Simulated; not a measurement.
**BeNa− (triplet): the correlation ladder at distance Be1–Na2 = 9.389 Å, aug-cc-pVTZ**

Aim: climb from Hartree-Fock through coupled cluster for BeNa− (triplet) at one geometry and basis, and see what each rung misses.

The runs use an electronic-structure code, Gaussian basis; aug-cc-pVTZ, core rule «outside noble gas», up to 6 orbitals frozen.

The runs, in order: UHF; CCSD(T) on ROHF; CCSD(T) on UHF; BCCD(T) on ROHF; CCSDT(Q) on ROHF; CCSDT(Q) on UHF; Full CI.

46 further runs of the same task are left out: 22 for a known fault of the program, 18 that didn't finish, 6 set aside as unsound or not needed.

## (1) The system

The geometry derives from a PBE0/def2-TZVPD stationary point (not a proven minimum). One bond is set to the value named and the two fragments are kept rigid.

2 atoms, charge -1, spin multiplicity 3.

Atoms are counted from 1 here; the program's logs count them from 0.

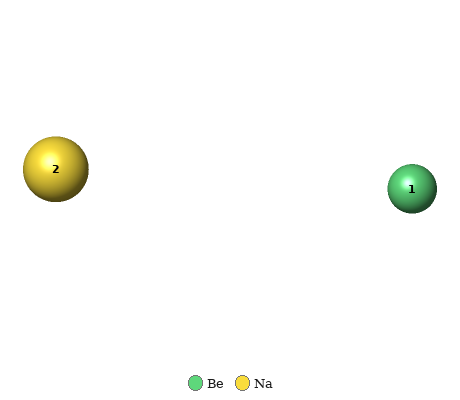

The geometry (beryllium green, sodium yellow); atoms are numbered from 1 in the order of the file.

In the tables R marks a restricted open-shell determinant and U an unrestricted one; energies count from the table's Hartree-Fock row.

## (2) UHF

Input file in.yaml:

```yaml
crystal:
  periodic: [false, false, false]
  atoms:
    - {symbol: Be, position_ang: [0.000000, 0.000000, 0.000000]}
    - {symbol: Na, position_ang: [0.000000, 0.000000, 9.389000]}
basis:
  gaussian: {orbitals: aug-cc-pVTZ}
total_charge: -1
magnetization: {spin_polarized: true, initial_magnetization: 2}
hamiltonian: {xc: hf}
output: {orbitals: {seedname: orbitals}}
```

Launch:

```console
$ dft run in.yaml --threads 1 --pin off --events-out ev --progress --plain --max-ram 2393MiB
```

The program printed:

```text
Functional definition: HF
  name "HF"
  cite "Fock, Z. Phys. 61, 126 (1930) doi:10.1007/BF01340294"
  parent pbe
  exchange = exact_x
  correlation = 0
614 factors; their error is unknown
mean field evaluation 1: about -4799.5449 eV, gradient 4.4e0 eV
mean field evaluation 2: about -4800.2582 eV, gradient 1.7e0 eV
mean field evaluation 4: about -4800.4379 eV, gradient 2.9e-1 eV
mean field evaluation 8: about -4800.4613 eV, gradient 1.2e-1 eV
mean field evaluation 16: about -4800.6434 eV, gradient 4.7e-2 eV
mean field evaluation 32: about -4800.6551 eV, gradient 9.6e-4 eV
mean field evaluation 64: about -4800.6581 eV, gradient 5.6e-2 eV
mean field evaluation 96: about -4800.4720 eV, gradient 2.0e-1 eV
mean field evaluation 128: about -4800.6578 eV, gradient 9.0e-3 eV
mean field evaluation 160: about -4800.6577 eV, gradient 7.0e-3 eV
mean field evaluation 192: about -4800.6450 eV, gradient 8.6e-2 eV
mean field evaluation 224: about -4800.6568 eV, gradient 3.5e-3 eV
mean field evaluation 256: about -4800.6560 eV, gradient 1.4e-1 eV
mean field evaluation 288: about -4800.6561 eV, gradient 2.9e-2 eV
mean field evaluation 320: about -4800.6543 eV, gradient 2.1e-2 eV
mean field evaluation 352: about -4800.6416 eV, gradient 2.2e-1 eV
mean field evaluation 384: about -4800.6582 eV, gradient 2.1e-3 eV
mean field evaluation 416: about -4800.4384 eV, gradient 1.7e-1 eV
mean field evaluation 448: about -4800.6582 eV, gradient 1.2e-2 eV
mean field evaluation 480: about -4800.6082 eV, gradient 2.2e-1 eV
mean field evaluation 512: about -4800.4613 eV, gradient 1.2e-1 eV
mean field -4800.65828978 eV, -176.4209381465 hartree, gradient 5.2e-6 eV, S^2 2.132035; 7 other end points of the search recorded, 0 dependent functions left out
reference -4800.65828978 eV, -176.4209381465 hartree; 9, 7 occupied and 87, 89 virtual orbitals, 614 factors
Total energy: -4800.65828978 eV, -176.4209381465 hartree
```

Run time: 18 s. Hardware: 1 thread of Arm Neoverse V1, shared host.

From the report: ⟨S²⟩ of the determinant 2.132 (pure triplet: 2.00).

## (3) CCSD(T) on ROHF

Edit in.yaml of step 2 so:

```diff
@@ -8,4 +8,3 @@
 total_charge: -1
-magnetization: {spin_polarized: true, initial_magnetization: 2}
-hamiltonian: {xc: hf}
-output: {orbitals: {seedname: orbitals}}
+magnetization: {spin_polarized: false, initial_magnetization: 2}
+correlation: {method: ccsd_t, electrons: outside_noble_gas}
```

Same command.

The program printed (excerpt; [...] marks lines left out):

```text
Functional definition: HF
  name "HF"
  cite "Fock, Z. Phys. 61, 126 (1930) doi:10.1007/BF01340294"
  parent pbe
[...]
555 factors; integrals over basis functions are off by at most 6.6e-4 eV
[...]
a density is far from that of the atoms, so the factors are made again for it
568 factors; integrals over basis functions are off by at most 1.8e-4 eV
[...]
mean field -4800.64888663 eV, -176.4205925870 hartree, gradient 3.6e-6 eV, S^2 2.000000; 29 other end points of the search recorded, 0 dependent functions left out
[...]
determinant -4800.64888663 eV, -176.4205925870 hartree, with singles and doubles -4802.05816744 eV, -176.4723827013 hartree
determinant -4800.64394750 eV, -176.4204110775 hartree, with singles and doubles -4802.06568921 eV, -176.4726591213 hartree
determinant -4800.45704143 eV, -176.4135424060 hartree, with singles and doubles -4801.85267927 eV, -176.4648311505 hartree
[...]
determinant -4800.64394750 eV, -176.4204110775 hartree, with singles and doubles -4802.02224985 eV, -176.4710627545 hartree
determinant -4800.45704143 eV, -176.4135424060 hartree, with singles and doubles -4801.81194332 eV, -176.4633341321 hartree
determinant -4800.41741477 eV, -176.4120861531 hartree, with singles and doubles -4801.80204687 eV, -176.4629704440 hartree
determinant -4800.40603249 eV, -176.4116678620 hartree, with singles and doubles -4801.73624191 eV, -176.4605521564 hartree
[...]
6 core orbitals not correlated: weight in the atoms' cores, before any rotation towards them, 1.000 or more for the frozen orbitals, at most 0.000 for the correlated occupied ones
reference -4800.64394750 eV, -176.4204110775 hartree; 3, 1 occupied and 87, 89 virtual orbitals, 568 factors
second order -0.84540292 eV of doubles, -0.00006691 eV of singles
cycle   1  -1.37830280 eV  change   -4.5e-7 eV  update   3.6e-6
perturbative correction -0.00667496 eV, -0.0002453002 hartree
Total energy: -4802.02892527 eV, -176.4713080714 hartree
```

Run time: 1.7 min. Hardware: 1 thread of Arm Neoverse V1, shared host; peak memory 0.49 GiB.

From the report: correlation -1.3850 eV; T1 0.059; largest double amplitude 0.12.

## (4) CCSD(T) on UHF

Edit in.yaml of step 3 so:

```diff
@@ -8,3 +8,3 @@
 total_charge: -1
-magnetization: {spin_polarized: false, initial_magnetization: 2}
+magnetization: {spin_polarized: true, initial_magnetization: 2}
 correlation: {method: ccsd_t, electrons: outside_noble_gas}
```

Same command.

The program printed (excerpt; [...] marks lines left out):

```text
Functional definition: HF
  name "HF"
  cite "Fock, Z. Phys. 61, 126 (1930) doi:10.1007/BF01340294"
  parent pbe
[...]
555 factors; integrals over basis functions are off by at most 6.6e-4 eV
[...]
a density is far from that of the atoms, so the factors are made again for it
568 factors; integrals over basis functions are off by at most 1.8e-4 eV
[...]
mean field -4800.65858862 eV, -176.4209491287 hartree, gradient 2.3e-9 eV, S^2 2.132046; 53 other end points of the search recorded, 0 dependent functions left out
determinant -4800.65858862 eV, -176.4209491287 hartree, with singles and doubles -4802.05761829 eV, -176.4723625207 hartree
determinant -4800.65858355 eV, -176.4209489424 hartree, with singles and doubles -4802.05726622 eV, -176.4723495824 hartree
determinant -4800.65857606 eV, -176.4209486668 hartree, with singles and doubles -4802.05716640 eV, -176.4723459138 hartree
[...]
determinant -4800.45728898 eV, -176.4135515032 hartree, with singles and doubles -4801.81386719 eV, -176.4634048327 hartree
determinant -4800.44914533 eV, -176.4132522295 hartree, with singles and doubles -4801.78572592 eV, -176.4623706601 hartree
determinant -4800.44912310 eV, -176.4132514125 hartree, with singles and doubles -4801.78537017 eV, -176.4623575866 hartree
determinant -4800.42902365 eV, -176.4125127716 hartree, with singles and doubles -4801.80258669 eV, -176.4629902820 hartree
6 core orbitals not correlated: weight in the atoms' cores, before any rotation towards them, 1.000 or more for the frozen orbitals, at most 0.000 for the correlated occupied ones
reference -4800.64383324 eV, -176.4204068785 hartree; 3, 1 occupied and 87, 89 virtual orbitals, 568 factors
second order -0.83645925 eV of doubles, -0.00000000 eV of singles
cycle   1  -1.37936285 eV  change    1.2e-6 eV  update   3.5e-6
perturbative correction -0.00649569 eV, -0.0002387124 hartree
Total energy: -4802.02969179 eV, -176.4713362405 hartree
```

Run time: 6.3 min. Hardware: 1 thread of Arm Neoverse V1, shared host; peak memory 0.72 GiB.

From the report: ⟨S²⟩ of the determinant 2.009 (pure triplet: 2.00); correlation -1.3859 eV; T1 0.072; largest double amplitude 0.12.

## (5) BCCD(T) on ROHF

Edit in.yaml of step 4 so:

```diff
@@ -8,3 +8,3 @@
 total_charge: -1
-magnetization: {spin_polarized: true, initial_magnetization: 2}
-correlation: {method: ccsd_t, electrons: outside_noble_gas}
+magnetization: {spin_polarized: false, initial_magnetization: 2}
+correlation: {method: bccd_t, electrons: outside_noble_gas}
```

Same command.

The program printed (excerpt; [...] marks lines left out):

```text
Functional definition: HF
  name "HF"
  cite "Fock, Z. Phys. 61, 126 (1930) doi:10.1007/BF01340294"
  parent pbe
[...]
555 factors; integrals over basis functions are off by at most 6.6e-4 eV
[...]
a density is far from that of the atoms, so the factors are made again for it
568 factors; integrals over basis functions are off by at most 1.8e-4 eV
[...]
mean field -4800.64888663 eV, -176.4205925870 hartree, gradient 3.6e-6 eV, S^2 2.000000; 29 other end points of the search recorded, 0 dependent functions left out
[...]
determinant -4800.64888663 eV, -176.4205925870 hartree, with singles and doubles -4802.05816744 eV, -176.4723827013 hartree
determinant -4800.64394750 eV, -176.4204110775 hartree, with singles and doubles -4802.06568921 eV, -176.4726591213 hartree
determinant -4800.45704143 eV, -176.4135424060 hartree, with singles and doubles -4801.85267927 eV, -176.4648311505 hartree
[...]
determinant -4800.45704143 eV, -176.4135424060 hartree, with singles and doubles -4801.81194332 eV, -176.4633341321 hartree
determinant -4800.41741477 eV, -176.4120861531 hartree, with singles and doubles -4801.80204687 eV, -176.4629704440 hartree
determinant -4800.40603249 eV, -176.4116678620 hartree, with singles and doubles -4801.73624191 eV, -176.4605521564 hartree
[...]
6 core orbitals not correlated: weight in the atoms' cores, before any rotation towards them, 1.000 or more for the frozen orbitals, at most 0.000 for the correlated occupied ones
reference -4800.64394750 eV, -176.4204110775 hartree; 3, 1 occupied and 87, 89 virtual orbitals, 568 factors
second order -0.84540292 eV of doubles, -0.00006691 eV of singles
cycle   1  -1.38130605 eV  change   -3.0e-3 eV  update   8.9e-3
[...]
cycle  15  -1.37435949 eV  change    1.2e-6 eV  update   4.1e-6
perturbative correction -0.01034948 eV, -0.0003803364 hartree
Total energy: -4802.02865648 eV, -176.4712981937 hartree
```

It took 97 s on 1 thread of Arm Neoverse V1, shared host; peak memory 0.49 GiB.

From the report: correlation -1.3847 eV; largest double amplitude 0.11.

## (6) CCSDT(Q) on ROHF

Edit in.yaml of step 5 so:

```diff
@@ -9,2 +9,2 @@
 magnetization: {spin_polarized: false, initial_magnetization: 2}
-correlation: {method: bccd_t, electrons: outside_noble_gas}
+correlation: {method: ccsdt_q, electrons: outside_noble_gas}
```

Same command.

The program printed (excerpt; [...] marks lines left out):

```text
Functional definition: HF
  name "HF"
  cite "Fock, Z. Phys. 61, 126 (1930) doi:10.1007/BF01340294"
  parent pbe
[...]
919 factors; integrals over basis functions are off by at most 2.0e-7 eV
[...]
mean field -4800.64888943 eV, -176.4205926898 hartree, gradient 2.4e-6 eV, S^2 2.000000; 32 other end points of the search recorded, 0 dependent functions left out
[...]
determinant -4800.64888943 eV, -176.4205926898 hartree, with singles and doubles -4802.05857248 eV, -176.4723975863 hartree
determinant -4800.64394987 eV, -176.4204111643 hartree, with singles and doubles -4802.06395387 eV, -176.4725953488 hartree
determinant -4800.45704221 eV, -176.4135424344 hartree, with singles and doubles -4801.85106212 eV, -176.4647717212 hartree
determinant -4800.41741537 eV, -176.4120861752 hartree, with singles and doubles -4801.85386177 eV, -176.4648746066 hartree
[...]
determinant -4800.45704221 eV, -176.4135424344 hartree, with singles and doubles -4801.81193719 eV, -176.4633339067 hartree
determinant -4800.41741537 eV, -176.4120861752 hartree, with singles and doubles -4801.80204868 eV, -176.4629705107 hartree
determinant -4800.40603291 eV, -176.4116678775 hartree, with singles and doubles -4801.73623908 eV, -176.4605520527 hartree
6 core orbitals not correlated: weight in the atoms' cores, before any rotation towards them, 1.000 or more for the frozen orbitals, at most 0.000 for the correlated occupied ones
reference -4800.64394987 eV, -176.4204111643 hartree; 3, 1 occupied and 87, 89 virtual orbitals, 919 factors
second order -0.84540554 eV of doubles, -0.00006692 eV of singles
cycle   1  -1.09056665 eV  change   -2.5e-1 eV  update   8.5e-2
[...]
cycle  23  -1.38925277 eV  change   -6.8e-8 eV  update   2.7e-7
perturbative correction -0.00020293 eV, -0.0000074576 hartree
Total energy: -4802.03340557 eV, -176.4714727197 hartree
```

It took 4 min on 1 thread of Arm Neoverse V1, shared host; peak memory 1.2 GiB.

From the report: correlation -1.3895 eV; T1 0.070; largest double amplitude 0.12.

## (7) CCSDT(Q) on UHF

Edit in.yaml of step 6 so:

```diff
@@ -8,3 +8,3 @@
 total_charge: -1
-magnetization: {spin_polarized: false, initial_magnetization: 2}
+magnetization: {spin_polarized: true, initial_magnetization: 2}
 correlation: {method: ccsdt_q, electrons: outside_noble_gas}
```

Same command.

The program printed (excerpt; [...] marks lines left out):

```text
Functional definition: HF
  name "HF"
  cite "Fock, Z. Phys. 61, 126 (1930) doi:10.1007/BF01340294"
  parent pbe
[...]
919 factors; integrals over basis functions are off by at most 2.0e-7 eV
[...]
mean field -4800.65859150 eV, -176.4209492342 hartree, gradient 2.2e-10 eV, S^2 2.132047; 53 other end points of the search recorded, 0 dependent functions left out
determinant -4800.65859150 eV, -176.4209492342 hartree, with singles and doubles -4802.05716807 eV, -176.4723459754 hartree
determinant -4800.65858654 eV, -176.4209490521 hartree, with singles and doubles -4802.05652171 eV, -176.4723222222 hartree
determinant -4800.65857942 eV, -176.4209487906 hartree, with singles and doubles -4802.05657648 eV, -176.4723242348 hartree
determinant -4800.65732774 eV, -176.4209027922 hartree, with singles and doubles -4802.05740753 eV, -176.4723547753 hartree
[...]
determinant -4800.44912356 eV, -176.4132514296 hartree, with singles and doubles -4801.78538133 eV, -176.4623579969 hartree
determinant -4800.44262169 eV, -176.4130124903 hartree, with singles and doubles -4801.79887792 eV, -176.4628539873 hartree
determinant -4800.43194366 eV, -176.4126200800 hartree, with singles and doubles -4801.73853614 eV, -176.4606364679 hartree
6 core orbitals not correlated: weight in the atoms' cores, before any rotation towards them, 1.000 or more for the frozen orbitals, at most 0.000 for the correlated occupied ones
reference -4800.64383566 eV, -176.4204069674 hartree; 3, 1 occupied and 87, 89 virtual orbitals, 919 factors
second order -0.83646246 eV of doubles, -0.00000000 eV of singles
cycle   1  -1.08057236 eV  change   -2.4e-1 eV  update   8.6e-2
[...]
cycle  23  -1.39004791 eV  change    1.6e-7 eV  update   4.7e-7
perturbative correction -0.00019644 eV, -0.0000072191 hartree
Total energy: -4802.03408002 eV, -176.4714975051 hartree
```

Run time: 7.6 min. Hardware: 1 thread of Arm Neoverse V1, shared host; peak memory 1.2 GiB.

From the report: ⟨S²⟩ of the determinant 2.009 (pure triplet: 2.00); correlation -1.3902 eV; T1 0.083; largest double amplitude 0.12.

## (8) Full CI

Edit in.yaml of step 7 so:

```diff
@@ -8,3 +8,3 @@
 total_charge: -1
-magnetization: {spin_polarized: true, initial_magnetization: 2}
-correlation: {method: ccsdt_q, electrons: outside_noble_gas}
+magnetization: {spin_polarized: false, initial_magnetization: 2}
+correlation: {method: fci, electrons: outside_noble_gas}
```

Launched as before.

The program printed (excerpt; [...] marks lines left out):

```text
Functional definition: HF
  name "HF"
  cite "Fock, Z. Phys. 61, 126 (1930) doi:10.1007/BF01340294"
  parent pbe
[...]
919 factors; integrals over basis functions are off by at most 2.0e-7 eV
[...]
mean field -4800.64888943 eV, -176.4205926898 hartree, gradient 2.4e-6 eV, S^2 2.000000; 16 other end points of the search recorded, 0 dependent functions left out
[...]
determinant -4800.64888943 eV, -176.4205926898 hartree, with singles and doubles -4802.05605524 eV, -176.4723050795 hartree
determinant -4800.64394987 eV, -176.4204111643 hartree, with singles and doubles -4802.06373116 eV, -176.4725871646 hartree
determinant -4800.64888943 eV, -176.4205926898 hartree, with singles and doubles -4802.01397375 eV, -176.4707586133 hartree
determinant -4800.64394987 eV, -176.4204111643 hartree, with singles and doubles -4802.02222178 eV, -176.4710617229 hartree
6 core orbitals not correlated: weight in the atoms' cores, before any rotation towards them, 1.000 or more for the frozen orbitals, at most 0.000 for the correlated occupied ones
reference -4800.64888943 eV, -176.4205926898 hartree; 3, 1 occupied and 87, 89 virtual orbitals, 919 factors
state -4802.03333066 eV, -176.4714699668 hartree
6 core orbitals not correlated: weight in the atoms' cores, before any rotation towards them, 1.000 or more for the frozen orbitals, at most 0.000 for the correlated occupied ones
state -4802.03346035 eV, -176.4714747327 hartree
Total energy: -4802.03346035 eV, -176.4714747327 hartree
```

Wall time 5.6 min (1 thread of Arm Neoverse V1, shared host); peak memory 0.82 GiB.

From the report: 4,053,393 determinants, symmetry A1.

## (9) How many determinants matter

Natural occupations of the FCI state about the gap (report; correlated orbitals 1 to 10): 1.816, 0.974, 0.968, 0.060, 0.060, 0.058, 0.016, 0.014, 0.006, 0.005. The count of effectively unpaired electrons, Σ n²(2 − n)², is 2.15; a single determinant of this spin has 2.

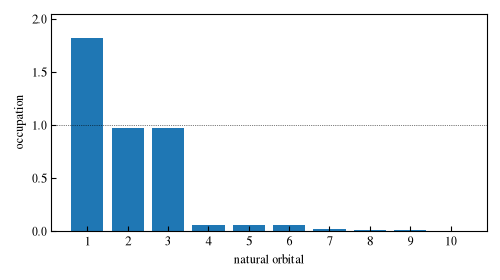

Natural occupations of the FCI state.

## (10) All levels against the top one

The yardstick is full CI for this spin, exact in this basis with these frozen cores. Rows without a time come out of other runs: HF, MP2 and CCSD of CCSD(T), CCSDT of CCSDT(Q).

Differences are taken before rounding.

| method | energy from the lowest ROHF (kcal/mol) | from FCI (kcal/mol) | time |
| --- | --- | --- | --- |
| ROHF | 0.00 | +31.93 |  |
| UHF | -0.22 | +31.71 | 18 s |
| RMP2 | -19.38 | +12.55 |  |
| UMP2 | -19.17 | +12.76 |  |
| RCCSD | -31.67 | +0.26 |  |
| UCCSD | -31.69 | +0.24 |  |
| RCCSD(T) | -31.82 | +0.10 | 1.7 min |
| UCCSD(T) | -31.84 | +0.09 | 6.3 min |
| BCCD(T) | -31.82 | +0.11 | 97 s |
| RCCSDT | -31.92 | +0.01 |  |
| UCCSDT | -31.94 | -0.01 |  |
| RCCSDT(Q) | -31.93 | 0.00 | 4 min |
| UCCSDT(Q) | -31.94 | -0.01 | 7.6 min |
| FCI | -31.93 | 0 | 5.6 min |

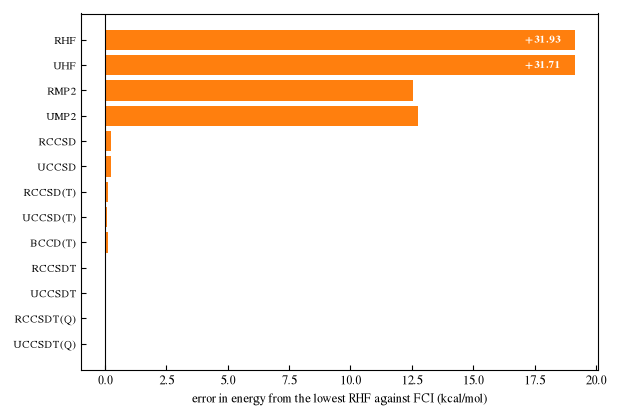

Error of each method against FCI. Bars with a number in them are cut short.

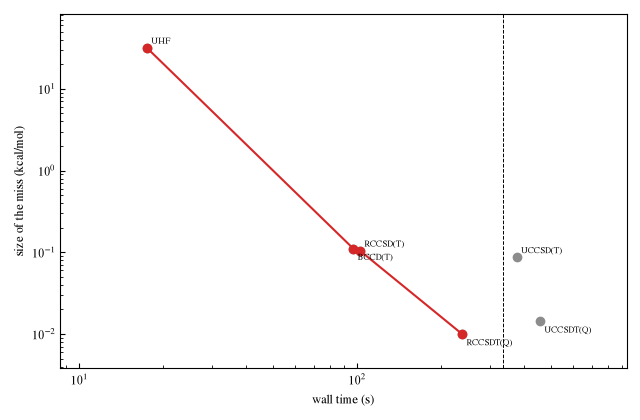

Accuracy for the time spent; red marks the levels that beat every quicker one drawn (of those quicker than the yardstick), and the dashed line is the time of FCI. Misses under 0.01 kcal/mol are drawn at that value. Times are from a shared host.

## (11) Results

| quantity | value |
| --- | --- |
| FCI from the ROHF energy | -1.3846 eV |
| RMP2 from FCI | +12.55 kcal/mol |
| UMP2 from FCI | +12.76 kcal/mol |
| RCCSD from FCI | +0.26 kcal/mol |
| RCCSD(T) from FCI | +0.10 kcal/mol |
| UCCSD(T) from FCI | +0.09 kcal/mol |
| RCCSDT(Q) from FCI | 0.00 kcal/mol |
| UCCSDT(Q) from FCI | -0.01 kcal/mol |
| levels within 1 kcal/mol (43 meV) | RCCSD, UCCSD, RCCSD(T), UCCSD(T), BCCD(T), RCCSDT, UCCSDT, RCCSDT(Q), UCCSDT(Q) |
| T1 diagnostic | 0.059 |
| effectively unpaired electrons | 2.15 |

**Reading.** RCCSD(T) misses by +0.10 kcal/mol, 0.3 % of the correlation energy. The occupations are near whole numbers, but T1 = 0.059 shows that the orbitals relax strongly. Coupled cluster took another determinant than the lowest Hartree-Fock one. These misses are within one basis, not against nature; the frozen cores of restricted and unrestricted runs differ, which can shift their rows. The highest orbital lies above zero: the basis alone holds the extra electron.

Levels on UHF freeze UHF's core orbitals, full CI those of ROHF, so the U rows can settle a little off it for that reason alone.

For cost: RCCSDT(Q) gets within 0.00 kcal/mol in 4 min, where FCI took 5.6 min; the quickest level in the cost chart, UHF, takes 18 s and misses by 31.71 kcal/mol.
